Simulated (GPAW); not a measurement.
# Energy-loss spectra of K2S at finite momentum

What would EELS show for K2S at finite q?

Calculated with GPAW 26.7.0; DFT, PBE, plane-wave PAW (GPAW data sets), scalar-relativistic, RPA, finite momentum transfer.

## 1. The starting structure

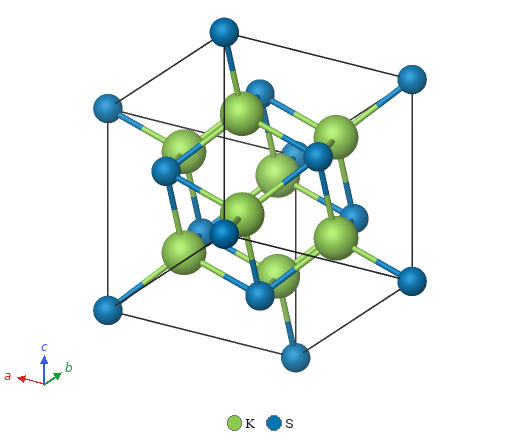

The cell as given, from a free direction (potassium green, sulfur blue). This picture shows the conventional cell, with its axes. Some periodic images of atoms are drawn too.

## 2. Ground state

The self-consistent density comes first; it also tells whether there is a gap, which decides the occupations and the need for a Drude term.

This step: DFT, PBE, plane-wave PAW (GPAW data sets), scalar-relativistic, ground state (GPAW 26.7.0).

The input, gs.py:

```python
from ase import Atoms
from ase.dft.bandgap import bandgap
from gpaw import GPAW, PW, FermiDirac

atoms = Atoms(['K', 'K', 'S'],
              cell=[[0.000000000000, 3.695500000000, 3.695500000000],
                    [3.695500000000, 0.000000000000, 3.695500000000],
                    [3.695500000000, 3.695500000000, 0.000000000000]],
              scaled_positions=[[0.750000000000, 0.750000000000, 0.750000000000],
                                [0.250000000000, 0.250000000000, 0.250000000000],
                                [0.000000000000, 0.000000000000, 0.000000000000]],
              pbc=[True, True, True])
atoms.calc = GPAW(mode=PW(500), xc='PBE', kpts={'size': (5, 5, 5), 'gamma': True},
                  occupations=FermiDirac(0.05), maxiter=150, txt='gs.txt')
print('energy (eV)', atoms.get_potential_energy())
print('Fermi level (eV)', atoms.calc.get_fermi_level())
print('valence electrons', atoms.calc.get_number_of_electrons())
print('gap (eV)', bandgap(atoms.calc, output=None)[0])
print('direct gap (eV)', bandgap(atoms.calc, direct=True, output=None)[0])
atoms.calc.write('gs.gpw')
```

On the command line:

```console
> OMP_NUM_THREADS=1 python gs.py
```

Numbers of over 12 decimals in the logs are rounded to 6 here.

Log:

```text
__  _  _
 | _ |_)|_||  |
 |__||  | ||/\| - 26.7.0

Versions:
  Python: 3.12.14
  ASE:    3.29.0
  Numpy:  2.5.5
  Scipy:  1.18.1
  Libxc:  7.0.0

Input parameters:
  mode=PW(ecut=500.0),
  kpts=MonkhorstPack(size=(5, 5, 5), gamma=True),
  maxiter=150,
  occupations=Occupations(name='fermi-dirac', width=0.05, fixmagmom=False),
  xc=XC(name='PBE')

Diagonalizing LCAO Hamiltonian
Converting LCAO to pw mode

[...]
|         12 |         3.819 |     0.000 |
|         13 |         8.889 |     0.000 |

Gap: 2.407 eV
Transition (v -> c):
  (s=0, k=6, n=11, [0.40, 0.40, -0.20]) -> (s=0, k=0, n=12, [0.00, 0.00, 0.00])
Direct/indirect transitions are different
Direct gap: 2.595 eV
Transition at: (s=0, k=0, n=11, [0.00, 0.00, 0.00])

--- standard output ---
energy (eV) -9.755826
Fermi level (eV) 2.718549
valence electrons 24.0
gap (eV) 2.407495
direct gap (eV) 2.595035
[key lines of the parts left out:]
Converged in 9 steps
Free energy:      -9.755826
dipole moment: (-23.677156, -23.677156, -23.677156)  # |e|*Ang
```

Elapsed: 8.6 s, on 1 thread of Arm Neoverse V1, shared host; peak memory 0.15 GiB.

This step gave:

| Item | Value |
| --- | --- |
| energy | -9.756 eV |
| Fermi energy | 2.719 eV |
| gap on the k-mesh | 2.407 eV |
| direct gap on the mesh | 2.595 eV |
| electrons | 24 |

There is a gap, 2.41 eV on this mesh (points off the mesh can give less).

## 3. Bands for the response

The response needs many more empty bands than the density does.

This step: DFT, PBE, plane-wave PAW (GPAW data sets), scalar-relativistic, bands at fixed density (GPAW 26.7.0).

The input, nscf.py:

```python
from ase.dft.bandgap import bandgap
from gpaw import GPAW, FermiDirac

calc = GPAW('gs.gpw').fixed_density(kpts={'size': (7, 7, 7), 'gamma': True}, nbands=90, convergence={'bands': 84},
                                    occupations=FermiDirac(0.001), txt='nscf.txt')
print('gap (eV)', bandgap(calc, output=None)[0])
print('direct gap (eV)', bandgap(calc, direct=True, output=None)[0])
print('top band over the Fermi level (eV)', min(calc.get_eigenvalues(kpt=k)[83] for k in range(len(calc.get_ibz_k_points()))) - calc.get_fermi_level())
calc.write('full.gpw', mode='all')
```

On the command line:

```console
> OMP_NUM_THREADS=1 python nscf.py
```

Log:

```text
Diagonalizing LCAO Hamiltonian
Converting LCAO to pw mode
convergence criteria:
- Maximum integral of absolute [eigenst]ate change: 4e-08 eV^2 / valence electron
maximum number of iterations: 150

SCF iterations
|iter     |      energy | eigst |  dens |
|iter:   1||             | +4.02 |       |
|iter:   2||             | +2.81 |       |
|iter:   3||             | +1.80 |       |
[...]
|iter:  17||             | -7.11 |       |
|iter:  18||             | -7.31 |       |
|iter:  19||             | -7.53c|       |
SCF steps: 19
  __  _  _
 | _ |_)|_||  |
 |__||  | ||/\| - 26.7.0

Versions:
  Python: 3.12.14
  ASE:    3.29.0
  Numpy:  2.5.5
  Scipy:  1.18.1
  Libxc:  7.0.0

Input parameters:
  mode=PW(ecut=500.0),
  convergence={'bands': 84},
  gpts=array([27, 27, 27]),
  kpts=MonkhorstPack(size=(7, 7, 7), gamma=True),
  maxiter=150,
  nbands=90,
  occupations=Occupations(name='fermi-dirac', width=0.001, fixmagmom=False),
  parallel={},
  xc=XC(name='PBE')

--- standard output ---
gap (eV) 2.402769
direct gap (eV) 2.595035
top band over the Fermi level (eV) 39.276263
```

Run time: 2.7 min. Hardware: 1 thread; peak memory 0.24 GiB.

Read-outs, printed or worked out from the files:

```
gap on the k-mesh : 2.403 eV
```

## 4. Loss at finite momentum

The inverse dielectric function at finite momentum is what electrons and inelastic X-rays measure.

This step: DFT, PBE, plane-wave PAW (GPAW data sets), scalar-relativistic, RPA, finite momentum transfer (GPAW 26.7.0).

The input, eels.py:

```python
import numpy as np
from gpaw.response.df import DielectricFunction

df = DielectricFunction('full.gpw', frequencies={'type': 'nonlinear', 'domega0': 0.03, 'omega2': 8},
                        ecut=50,
                        eta=0.15,
                        nbands=84,
                        txt='df.txt')
for i, q_c in enumerate([[0.1428571429, 0.0000000000, 0.0000000000], [0.2857142857, 0.0000000000, 0.0000000000], [0.4285714286, 0.0000000000, 0.0000000000]]):
    df.get_eels_spectrum(xc='RPA', q_c=np.array(q_c), filename=f'eels_{i}.csv')
```

On the command line:

```console
> OMP_NUM_THREADS=1 python eels.py
```

Log:

```text
Using integrator: PointIntegrator
NonLinearFrequencyDescriptor(from 0.000 to 71.584 eV, 508 points)
Nonperiodic BCs:  [False False False]
Using integrator: PointIntegrator
NonLinearFrequencyDescriptor(from 0.000 to 71.584 eV, 508 points)
Nonperiodic BCs:  [False False False]

Calculating chi0 body with:
    Ground state adapter containing:
    Number of spins: 1
    Number of kpoints: 343
    Number of irreducible kpoints: 20
    Number of completely occupied states: 12
    Number of partially occupied states: 12

    Linear response parametrization:
    q_c: [0.1428571429, 0.0, 0.0]
    Number of frequency points: 508
    Planewave cutoff: 50.0
    Number of bands: 84
    Number of planewaves: 71
    Broadening (eta): 0.15

Integrating chi0 body.

Symmetries of q_c:
    Direct symmetries (Uq -> q): 6
    Indirect symmetries (TUq -> q): 0
In total 6 allowed symmetries.

84 groups of equivalent kpoints. 75.510204% reduction.

Integral kind: spectral function
```

The job ended after 92 s (1 thread; peak memory 0.37 GiB).

Read-outs, printed or worked out from the files:

* centre of weight of the strongest loss peak in the window: 10.09 eV

The loss function −Im 1/ε(q,E) has structure finer than the step of the table below, so its rows give means over 2.5 eV, whole bins alone (the curve runs from 0 to 36 eV). Peaks (eV: height): q = 0.21 Å⁻¹ 10.31: 1.23, 15.93: 0.594, 21.35: 0.651, 23.45: 0.804, 28.18: 0.869, 29.68: 0.800, 35.27: 0.633; q = 0.42 Å⁻¹ 10.03: 0.945, 15.83: 0.584, 21.35: 0.604, 23.45: 0.844, 28.18: 0.886, 29.68: 0.798, 35.27: 0.614; q = 0.63 Å⁻¹ 10.03: 0.659, 15.73: 0.566, 23.45: 0.809, 26.43: 0.584, 28.18: 0.910, 29.68: 0.799, 35.27: 0.595.

The momentum lies along (-0.58, 0.58, 0.58). Table of loss function −Im 1/ε(q,E) by energy loss; means over each step:

```tsv
energy loss (eV)	q = 0.21 Å⁻¹	q = 0.42 Å⁻¹	q = 0.63 Å⁻¹
2.5	0.0307	0.0233	0.0154
5.0	0.175	0.167	0.149
7.5	0.327	0.311	0.282
10.0	0.711	0.607	0.474
12.5	0.417	0.398	0.355
15.0	0.459	0.442	0.420
17.5	0.363	0.356	0.341
20.0	0.467	0.440	0.419
22.5	0.527	0.522	0.498
25.0	0.379	0.396	0.409
27.5	0.576	0.598	0.611
30.0	0.664	0.664	0.666
32.5	0.526	0.514	0.497
```

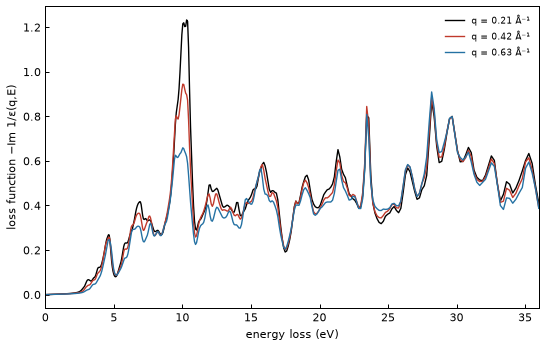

Loss function −Im 1/ε(q,E) against energy loss.

## 5. Summary of results

```
centre of weight of the strongest loss peak in the window (loss at finite momentum, q = 0.21 per Å) : 10.1 eV
```

**Reading.** At q = 0.21 Å⁻¹ the loss function has distinct maxima near 10.3 eV, 21.4 eV, 23.5 eV and 28.2 eV. Heights and fine structure depend on the k-mesh and the broadening typed. The window ends at 36 eV, and stronger loss can lie above it. Excitons are missing, and the PBE gap sets the onset of loss too low as a rule.

[Machine, clock and banner lines and Python warnings are left out of the logs.]

[Logs are printed without paths, hosts, clocks, repeated set-up lines and the standing remarks that a program may print on its own settings, such as how far it seeks lower states.]

[Hosts, paths, dates, database ids (printed as entryN), source tags and the programs' standing remarks are cut or masked in the printed files.]
